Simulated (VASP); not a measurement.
## VCrO4: structure and properties in VASP

What structure and properties does optB86b-vdW + U give VCrO4, and how near are they to the measured ones? The steps: full relaxation (optB86b-vdW + U), second relaxation, density, ELF and potential (optB86b-vdW + U), band structure (optB86b-vdW + U), total and projected DOS (optB86b-vdW + U) and zone-centre phonons (optB86b-vdW + U). The start is a cell from a database of measured crystal structures.

Main program and level: VASP 6.6.1; optB86b-vdW, DFT+U (Cr d 4 eV, V d 5 eV), spin-polarised from a ferromagnetic start; plane waves and PAW (V_sv, Cr_pv, O).

**What experiment says.**

For CrVO4, orthorhombic CrVO4-type (phase III) (solid-state synthesised polycrystal, 300 K), “High-pressure characterization of multifunctional CrVO4” (2020, arxiv:2004.08072) gives, by powder XRD: lattice constant a (a, Cmcm cell) 5.568 ± 0.004 Å [atomic positions fixed to database values, not refined]; lattice constant b (b, Cmcm cell) 8.208 ± 0.007 Å [atomic positions fixed to database values, not refined]; lattice constant c (c, Cmcm cell) 5.977 ± 0.003 Å [atomic positions fixed to database values, not refined].

This is a report of a sequence of runs, with most program output left out.

**1. Starting point**

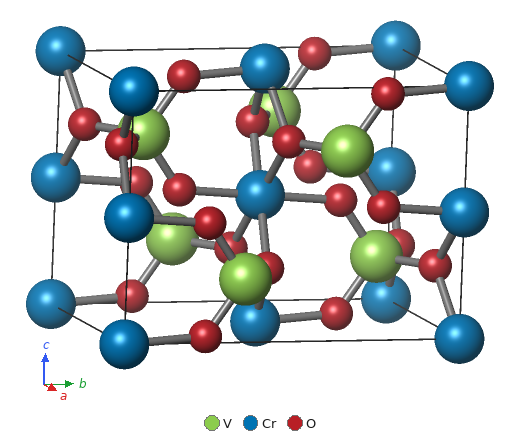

The starting structure, seen slightly off an axis (vanadium green, chromium blue, oxygen red). This picture shows the conventional cell, with its axes. Some periodic images of atoms are drawn too.

Structure file:

```cif
data_structure
_symmetry_space_group_name_H-M 'P 1'
_symmetry_Int_Tables_number 1
_cell_length_a 4.9592
_cell_length_b 4.9592
_cell_length_c 5.9770
_cell_angle_alpha 90.000
_cell_angle_beta 90.000
_cell_angle_gamma 111.697
_cell_volume 136.58
loop_
_atom_site_label
_atom_site_type_symbol
_atom_site_fract_x
_atom_site_fract_y
_atom_site_fract_z
_atom_site_occupancy
V1 V 0.64500 0.35500 0.25000 1
V2 V 0.35500 0.64500 0.75000 1
Cr3 Cr 0.00000 0.00000 0.00000 1
Cr4 Cr 0.00000 0.00000 0.50000 1
O5 O 0.75900 0.24100 0.02600 1
O6 O 0.24100 0.75900 0.52600 1
O7 O 0.24100 0.75900 0.97400 1
O8 O 0.75900 0.24100 0.47400 1
O9 O 0.77600 0.72600 0.25000 1
O10 O 0.22400 0.27400 0.75000 1
O11 O 0.72600 0.77600 0.75000 1
O12 O 0.27400 0.22400 0.25000 1
```

**2. Full relaxation (optB86b-vdW + U)**

The start need not lie at this functional's minimum. ISIF = 3 frees volume, shape and positions, and EDIFFG sets the threshold on forces and stress at which the search stops. optB86b-vdW pairs nonlocal correlation with a less repulsive exchange of B86b form. LUSE_VDW switches on a nonlocal correlation term for dispersion. A Hubbard U penalises fractional filling of the localised shell, which semilocal functionals favour.

File INCAR:

```
SYSTEM = VCrO4
PREC = Accurate
ENCUT = 520
EDIFF = 1E-06
NELM = 100
ISMEAR = 0
SIGMA = 0.05
LREAL = .FALSE.
ALGO = Normal
GGA = MK
AGGAC = 0
LUSE_VDW = .TRUE.
PARAM1 = 0.1234
PARAM2 = 1
LASPH = .TRUE.
NBANDS = 73
ISPIN = 2
MAGMOM = 2 2 3 3 0 0 0 0 0 0 0 0
LDAU = .TRUE.
LDAUTYPE = 2
LDAUL = 2 2 -1
LDAUU = 5 4 0
LDAUJ = 0 0 0
LDAUPRINT = 1
LMAXMIX = 4
LORBIT = 11
LWAVE = .FALSE.
LCHARG = .FALSE.
KPAR = 8
IBRION = 2
NSW = 60
ISIF = 3
EDIFFG = -0.01
```

File POSCAR:

```
VCrO4
1.0
    2.7840000000     -4.1040000000      0.0000000000
    2.7840000000      4.1040000000      0.0000000000
    0.0000000000      0.0000000000      5.9770000000
V Cr O
2 2 8
Direct
    0.6450000000      0.3550000000      0.2500000000
    0.3550000000      0.6450000000      0.7500000000
    0.0000000000      0.0000000000      0.0000000000
    0.0000000000      0.0000000000      0.5000000000
    0.7590000000      0.2410000000      0.0260000000
    0.2410000000      0.7590000000      0.5260000000
    0.2410000000      0.7590000000      0.9740000000
    0.7590000000      0.2410000000      0.4740000000
    0.7760000000      0.7260000000      0.2500000000
    0.2240000000      0.2740000000      0.7500000000
    0.7260000000      0.7760000000      0.7500000000
    0.2740000000      0.2240000000      0.2500000000
```

File KPOINTS:

```
Automatic mesh
0
Gamma
4 4 4
0 0 0
```

PAW data sets: V_sv, Cr_pv and O (PBE family, release 64).

Run with:

```
$ mpirun -np 8 vasp_std
```

Run time: 90 min. Hardware: 8 MPI ranks of AMD EPYC 7R43, shared host; peak memory 8 GiB.

The magnetic state follows from one typed start and may not be the lowest. The gap is read on the k-mesh alone, so it is an upper bound where the band edges lie off the mesh. The PAW data sets were made with PBE, which is usual practice but a small mismatch for other functionals. The run keeps the 8 symmetry operations of its start, so it cannot find a distortion of lower symmetry.

The steps of the relaxation (22 of 37):

```
step  energy less that of the first step (eV)  largest force (eV/Å)  pressure (GPa)  volume (Å³)
   1                                   0.0000                3.7570           14.62       136.58
   3                                  -0.9433                0.6831           -2.42       143.44
   4                                  -0.9463                0.5877           -1.77       143.10
   6                                  -0.9327                1.7817            1.83       141.44
   8                                  -1.0026                0.2219            0.35       141.76
  10                                  -1.0100                0.0652            0.55       142.01
  11                                  -1.0123                0.0820            0.75       142.22
  13                                  -1.0158                0.1054           -0.28       143.06
  15                                  -1.0170                0.0729           -0.24       143.19
  16                                  -1.0177                0.0351           -0.01       143.01
  18                                  -1.0180                0.0352           -0.01       142.98
  20                                  -1.0183                0.0161           -0.06       142.98
  22                                  -1.0183                0.0458           -0.01       142.94
  23                                  -1.0183                0.0364            0.02       142.95
  25                                  -1.0183                0.0336           -0.05       142.95
  27                                  -1.0184                0.0291            0.02       142.92
  28                                  -1.0185                0.0204            0.08       142.85
  30                                  -1.0185                0.0336            0.14       142.78
  32                                  -1.0186                0.0263            0.03       142.79
  34                                  -1.0187                0.0292           -0.06       142.80
  35                                  -1.0187                0.0132           -0.02       142.77
  37                                  -1.0187                0.0095           -0.02       142.75
```

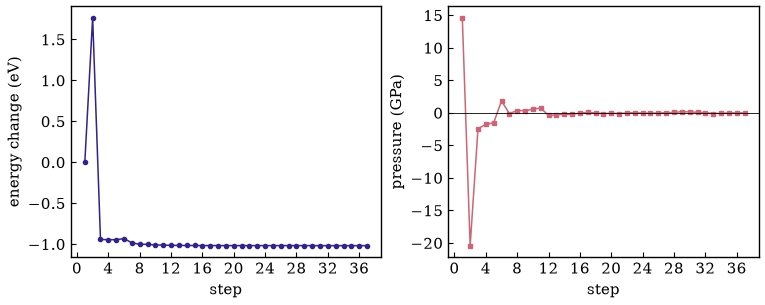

Energy and pressure along the relaxation.

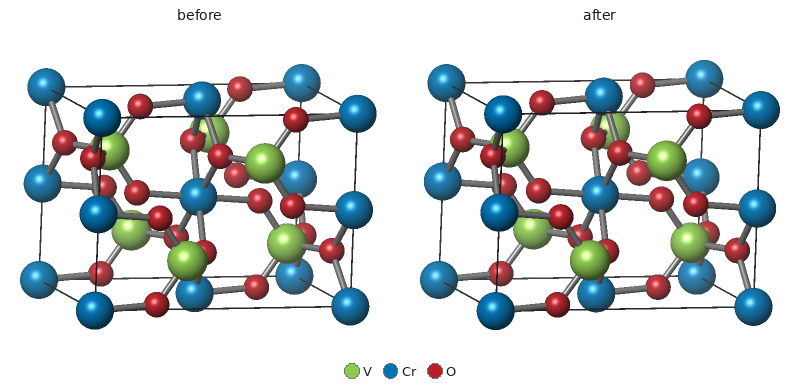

Before and after, at one scale.

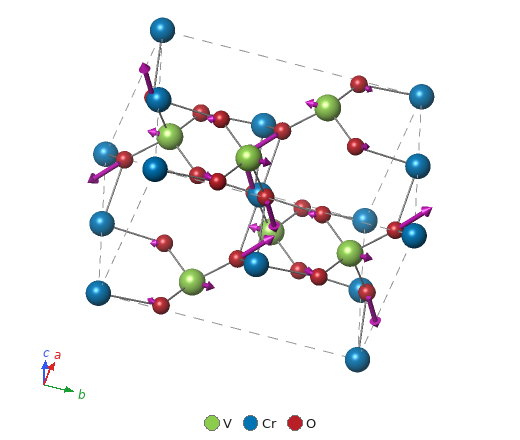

Displacements in the relaxation, exaggerated, measured against the changing cell; the longest in the cell stands for 0.10 Å. Some periodic images of atoms are drawn too.

```
conventional cell, symmetrised  before  after  change
                         a (Å)   5.568  5.646  +1.4 %
                         b (Å)   8.208  8.285  +0.9 %
                         c (Å)   5.977  6.103  +2.1 %
              volume (Å³/atom)   11.38  11.90  +4.5 %
```

The atoms that moved most (Å, as changes of fractional coordinates times the final cell):

```
atom      dx      dy     dz  length
 O12  -0.089   0.051  0.000   0.102
 O10  -0.089  -0.051  0.000   0.102
  O9   0.089   0.051  0.000   0.102
 O11   0.089  -0.051  0.000   0.102
  V1   0.000   0.031  0.000   0.031
  V2   0.000  -0.031  0.000   0.031
  O5   0.000  -0.019  0.006   0.020
  O6   0.000   0.019  0.006   0.020
```

The relaxed structure:

```xyz
12
Lattice="2.8230 -4.1427 0.0000 2.8230 4.1427 0.0000 0.0000 0.0000 6.1030" Properties=species:S:1:pos:R:3 pbc="T T T"
V     2.8230   -1.1704    1.5258
V     2.8230    1.1704    4.5773
Cr    0.0000    0.0000    0.0000
Cr    0.0000    0.0000    3.0515
O     2.8230   -2.1648    0.1647
O     2.8230    2.1648    3.2162
O     2.8230    2.1648    5.9383
O     2.8230   -2.1648    2.8868
O     4.3287   -0.1564    1.5258
O     1.3173    0.1564    4.5773
O     4.3287    0.1564    4.5773
O     1.3173   -0.1564    1.5258
```

A gap read on the k-mesh alone can miss the band edges.

Numbers from this step:

- electrons: 98
- bands: 73
- irreducible k-points: 21
- symmetry operations: 8
- free energy (TOTEN): -63.8871 eV
- Fermi energy: 2.890 eV
- pressure: -0.01594 GPa
- moment of the cell, from the last line of the log: 6 μB
- metallic: no
- valence top at k: 0.5, 0.5, 0
- conduction bottom at k: 0, 0, 0
- least direct gap at k: 0.5, 0, 0
- SCF cycles over all ionic steps: 261
- gap on the k-mesh: 2.121 eV
- least direct gap on the k-mesh: 2.346 eV

Spin moment in the PAW sphere by atom:

```
atom  spin moment in the PAW sphere (μB)
  V1                                0.15
  V2                                0.15
 Cr3                                2.92
 Cr4                                2.92
  O5                               -0.05
  O6                               -0.05
  O7                               -0.05
  O8                               -0.05
  O9                               -0.04
 O10                               -0.04
 O11                               -0.04
 O12                               -0.04
```

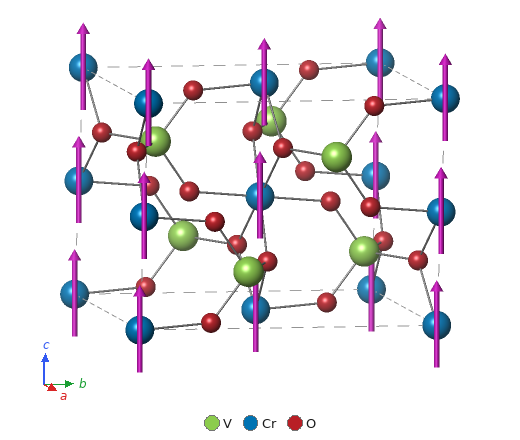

Spin moment in the PAW sphere as arrows, the longest 2.92 μB. Up and down stand for the sign. Arrows give size and sign along the axis of quantisation, drawn up and down the page. Some periodic images of atoms are drawn too.

It ends with a largest force of 0.010 eV/Å and a pressure of -0.02 GPa. The volume lies +4.5 % from that of the database's start.

**3. Second relaxation**

The basis stayed that of the start cell while the cell moved. A rerun from the cell reached resets it; the error of the finite cutoff stays. The mesh changes with the cell too.

INCAR, as its differences from that of step 2:

```diff
@@ -28,3 +28,4 @@
 LCHARG = .FALSE.
-KPAR = 8
+KPAR = 4
+NCORE = 2
 IBRION = 2
```

File POSCAR:

```
VCrO4
1.0
    2.8230055340     -4.1427358862      0.0000000000
    2.8230055340      4.1427358862      0.0000000000
    0.0000000000      0.0000000000      6.1030386435
V Cr O
2 2 8
Direct
    0.6412579368      0.3587420632      0.2500000000
    0.3587420632      0.6412579368      0.7500000000
    0.0000000000      0.0000000000      0.0000000000
    0.0000000000      0.0000000000      0.5000000000
    0.7612762714      0.2387237286      0.0269905369
    0.2387237286      0.7612762714      0.5269905369
    0.2387237286      0.7612762714      0.9730094631
    0.7612762714      0.2387237286      0.4730094631
    0.7855612089      0.7478143723      0.2500000000
    0.2144387911      0.2521856277      0.7500000000
    0.7478143723      0.7855612089      0.7500000000
    0.2521856277      0.2144387911      0.2500000000
```

File KPOINTS:

```
Automatic mesh
0
Gamma
4 4 3
0 0 0
```

Run with:

```
$ mpirun -np 8 vasp_std
```

Run time: 2.3 min. Hardware: 8 MPI ranks; peak memory 4 GiB; 18 min of CPU time.

Little changed from the start: no atom moved by 0.005 Å and no cell edge by 0.1 %.

This step gave:

| Property | Result |
| --- | --- |
| irreducible k-points | 14 |
| free energy (TOTEN) | -63.8977 eV |
| Fermi energy | 3.020 eV |
| pressure | 0.07574 GPa |
| SCF cycles over all ionic steps | 21 |
| gap on the k-mesh | 2.122 eV |

It ends with a largest force of 0.009 eV/Å and a pressure of 0.08 GPa. The volume moved by under 0.01 %: the run met its threshold at the first step.

**4. Density, ELF and potential (optB86b-vdW + U)**

A single point on the relaxed cell gives a clean self-consistent state, with density, ELF and potential written out.

INCAR, as its differences from that of step 3:

```diff
@@ -27,8 +27,6 @@
 LWAVE = .FALSE.
-LCHARG = .FALSE.
-KPAR = 4
+LCHARG = .TRUE.
 NCORE = 2
-IBRION = 2
-NSW = 60
-ISIF = 3
-EDIFFG = -0.01
+ISIF = 2
+LELF = .TRUE.
+LVHAR = .TRUE.
```

POSCAR is that of step 3.

KPOINTS is that of step 3.

Run with:

```
$ mpirun -np 8 vasp_std
```

Run time: 84 s. Hardware: 8 MPI ranks; peak memory 2 GiB.

With spin, VASP writes an ELF for each channel.

Numbers from this step:

- SCF cycles: 20
- bands: 76
- Fermi energy: 3.042 eV
- pressure: 0.07979 GPa

Valence electrons inside each PAW sphere by angular momentum. Sphere charges, by row:

```
atom  s (e)  p (e)  d (e)  tot (e)
  V1  2.394  6.412  3.061    11.87
  V2  2.394  6.412  3.061    11.87
 Cr3  0.277   6.32  3.911    10.51
 Cr4  0.277   6.32  3.911    10.51
  O5  1.582  3.431      0    5.013
  O6  1.582  3.431      0    5.013
  O7  1.582  3.431      0    5.013
  O8  1.582  3.431      0    5.013
  O9  1.559  3.484      0    5.043
 O10  1.559  3.484      0    5.043
 O11  1.559  3.484      0    5.043
 O12  1.559  3.484      0    5.043
```

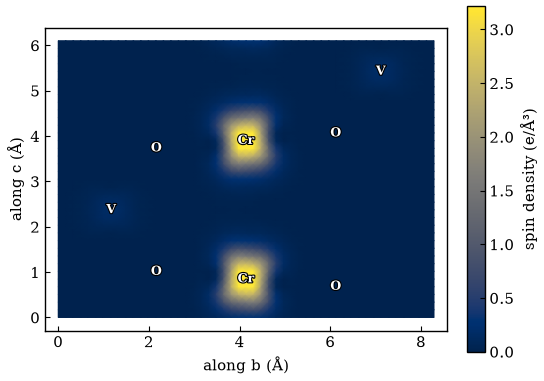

Spin density in the bc plane of the conventional cell at fractional x = 0.000, with atoms of V and Cr and O within 0.2 Å of it. The map starts off the cell's origin, so that atoms lie inside it.

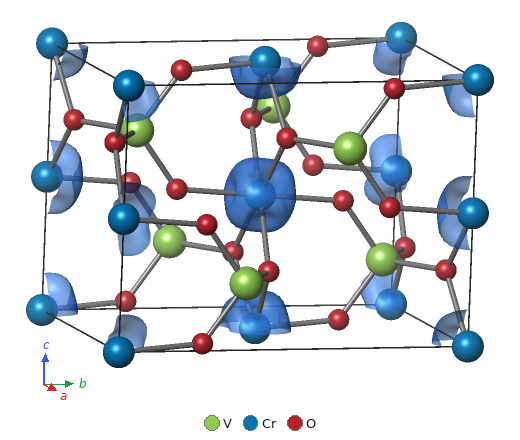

Surface of spin density = 0.28 e/Å³, which holds about 70 % of the integral of its size.

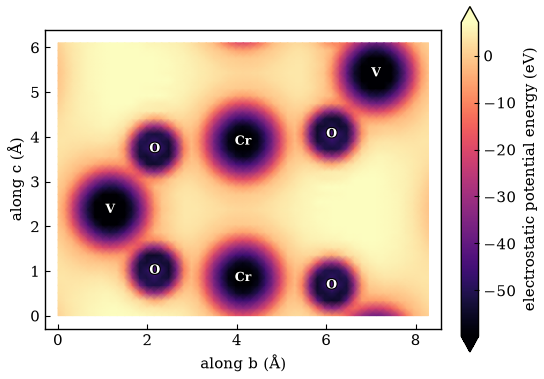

Electrostatic potential energy in the bc plane of the conventional cell at fractional x = 0.000, with atoms of V and Cr and O within 0.2 Å of it. With pseudopotentials it is smooth inside the atoms' cores, unlike the true potential. The map starts off the cell's origin, so that atoms lie inside it.

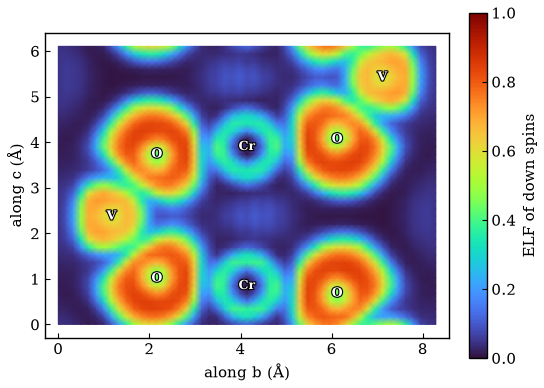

ELF of down spins in the bc plane of the conventional cell at fractional x = 0.000, with atoms of V and Cr and O within 0.2 Å of it. It is the smooth field of the valence electrons, not physical close to the nuclei. The map starts off the cell's origin, so that atoms lie inside it.

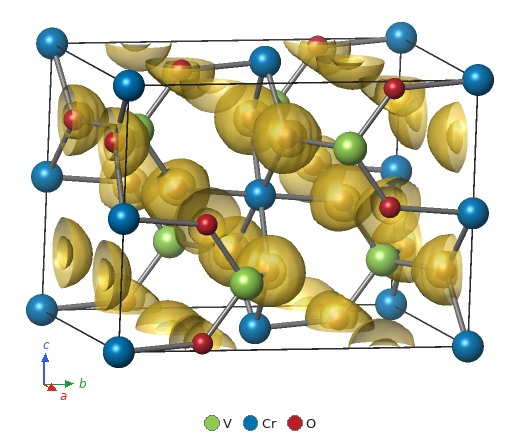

Surface of ELF of down spins = 0.77.

In this run the pressure is 0.08 GPa, small enough to go on.

**5. Band structure (optB86b-vdW + U)**

Levels along the symmetry lines show where the bands peak and cross; KPOINTS_OPT computes them in the converged potential.

INCAR, as its differences from that of step 4:

```diff
@@ -15,5 +15,5 @@
 LASPH = .TRUE.
-NBANDS = 73
+NBANDS = 87
 ISPIN = 2
-MAGMOM = 2 2 3 3 0 0 0 0 0 0 0 0
+MAGMOM = 0.154 0.154 2.915 2.915 -0.046 -0.046 -0.046 -0.046 -0.035 -0.035 -0.035 -0.035
 LDAU = .TRUE.
@@ -27,6 +27,4 @@
 LWAVE = .FALSE.
-LCHARG = .TRUE.
+LCHARG = .FALSE.
+KPAR = 4
 NCORE = 2
-ISIF = 2
-LELF = .TRUE.
-LVHAR = .TRUE.
```

POSCAR is that of step 4.

KPOINTS is that of step 4.

File KPOINTS_OPT:

```
Line mode
12
Line-mode
Reciprocal
  0.00000000   0.00000000   0.00000000 GAMMA
  0.36608844   0.36608844   0.00000000 X

  0.36608844   0.36608844   0.00000000 X
  0.00000000   0.50000000   0.00000000 S

  0.00000000   0.50000000   0.00000000 S
  0.00000000   0.50000000   0.50000000 R

  0.00000000   0.50000000   0.50000000 R
  0.36608844   0.36608844   0.50000000 A

  0.36608844   0.36608844   0.50000000 A
  0.00000000   0.00000000   0.50000000 Z

  0.00000000   0.00000000   0.50000000 Z
  0.00000000   0.00000000   0.00000000 GAMMA

  0.00000000   0.00000000   0.00000000 GAMMA
 -0.50000000   0.50000000   0.00000000 Y

 -0.50000000   0.50000000   0.00000000 Y
 -0.36608844   0.63391156   0.00000000 X1

 -0.36608844   0.63391156   0.00000000 X1
 -0.36608844   0.63391156   0.50000000 A1

 -0.36608844   0.63391156   0.50000000 A1
 -0.50000000   0.50000000   0.50000000 T

 -0.50000000   0.50000000   0.50000000 T
 -0.50000000   0.50000000   0.00000000 Y

  0.00000000   0.00000000   0.50000000 Z
 -0.50000000   0.50000000   0.50000000 T
```

Run with:

```
$ mpirun -np 8 vasp_std
```

Wall time 7.2 min (8 MPI ranks); peak memory 4 GiB.

This step gave:

| Item | Value |
| --- | --- |
| bands | 87 |
| Fermi energy | 2.966 eV |
| pressure | 0.07922 GPa |
| least gap on mesh and path | 2.122 eV |
| least direct gap on mesh and path | 2.346 eV |

Spin up. Electronic bands along the path, in eV, zero at the valence-band top; v1 is the highest filled band, c1 the lowest empty one:

```
    point     v4     v3     v2     v1    c1    c2    c3    c4
        Γ  -1.16  -1.02  -0.83  -0.25  2.12  2.58  2.79  2.98
        X  -1.04  -0.69  -0.30  -0.24  2.47  2.84  2.88  2.99
        S  -0.93  -0.92  -0.62  -0.07  2.27  2.91  3.23  3.27
        R  -0.87  -0.87  -0.38  -0.38  2.64  2.64  2.87  2.87
        A  -0.83  -0.83  -0.28  -0.28  2.72  2.72  2.80  2.80
        Z  -0.93  -0.93  -0.62  -0.62  2.55  2.55  2.67  2.67
        Γ  -1.16  -1.02  -0.83  -0.25  2.12  2.58  2.79  2.98
        Y  -0.85  -0.80  -0.79   0.00  2.59  2.72  2.84  3.04
       X1  -1.04  -0.69  -0.30  -0.24  2.47  2.84  2.88  2.99
       A1  -0.83  -0.83  -0.28  -0.28  2.72  2.72  2.80  2.80
        T  -0.74  -0.74  -0.34  -0.34  2.68  2.68  2.94  2.94
        Y  -0.85  -0.80  -0.79   0.00  2.59  2.72  2.84  3.04
jump to Z  -0.93  -0.93  -0.62  -0.62  2.55  2.55  2.67  2.67
        T  -0.74  -0.74  -0.34  -0.34  2.68  2.68  2.94  2.94
```

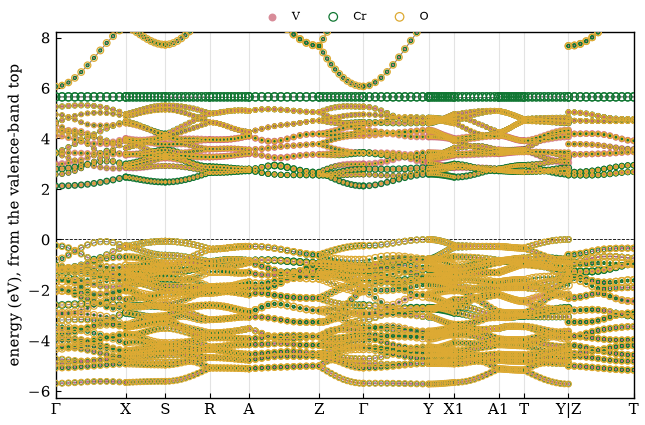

Electronic bands along the path; dots are coloured as in the legend, and their area grows with the weight.

Spin down. The electronic bands at the labelled points (eV, zero at the valence-band top; v1 is the highest filled band, c1 the lowest empty one):

```
    point     v4     v3     v2     v1    c1    c2    c3    c4
        Γ  -1.54  -1.23  -0.86  -0.64  2.65  2.96  3.05  3.27
        X  -1.37  -1.21  -1.13  -1.03  2.85  3.05  3.25  3.39
        S  -1.50  -1.20  -1.13  -0.96  2.98  3.09  3.26  3.51
        R  -1.43  -1.43  -1.18  -1.18  3.12  3.12  3.39  3.39
        A  -1.36  -1.36  -1.08  -1.08  3.04  3.04  3.34  3.34
        Z  -1.28  -1.28  -0.77  -0.77  2.92  2.92  3.25  3.25
        Γ  -1.54  -1.23  -0.86  -0.64  2.65  2.96  3.05  3.27
        Y  -1.26  -1.14  -1.08  -0.80  2.64  2.99  3.37  3.47
       X1  -1.37  -1.21  -1.13  -1.03  2.85  3.05  3.25  3.39
       A1  -1.36  -1.36  -1.08  -1.08  3.04  3.04  3.34  3.34
        T  -1.33  -1.33  -0.93  -0.93  2.96  2.96  3.30  3.30
        Y  -1.26  -1.14  -1.08  -0.80  2.64  2.99  3.37  3.47
jump to Z  -1.28  -1.28  -0.77  -0.77  2.92  2.92  3.25  3.25
        T  -1.33  -1.33  -0.93  -0.93  2.96  2.96  3.30  3.30
```

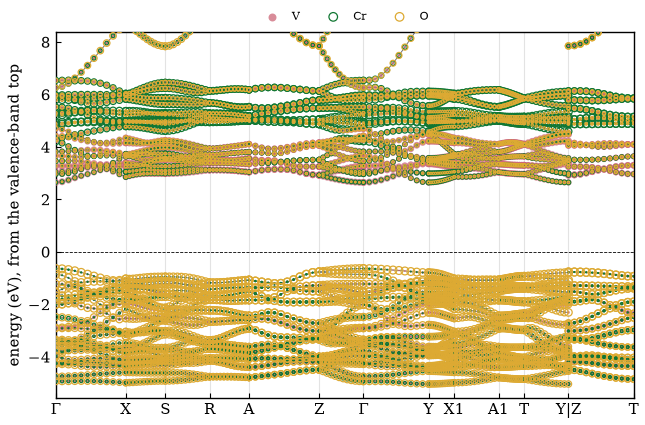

Electronic bands along the path; dots are coloured as in the legend, and their area grows with the weight.

The path finds the gap of the mesh within 0.02 eV, so the mesh comes close to both band edges.

(Part 1 of 2 ends here.)

[Lines on the potential files, build, host, timing and source positions are cut from VASP's logs without a mark.]

[Logs are printed without paths, hosts, clocks, repeated set-up lines and the standing remarks that a program may print on its own settings, such as how far it seeks lower states.]

[Hosts, paths, dates, database ids (printed as entryN), source tags and the programs' standing remarks are cut or masked in the printed files.]

[A measured line is paired with the nearest computed mode of its activity, which favours agreement.]

[In band tables of VASP the shares of atoms and orbitals are scaled to a sum of 1 inside the atoms' spheres.]
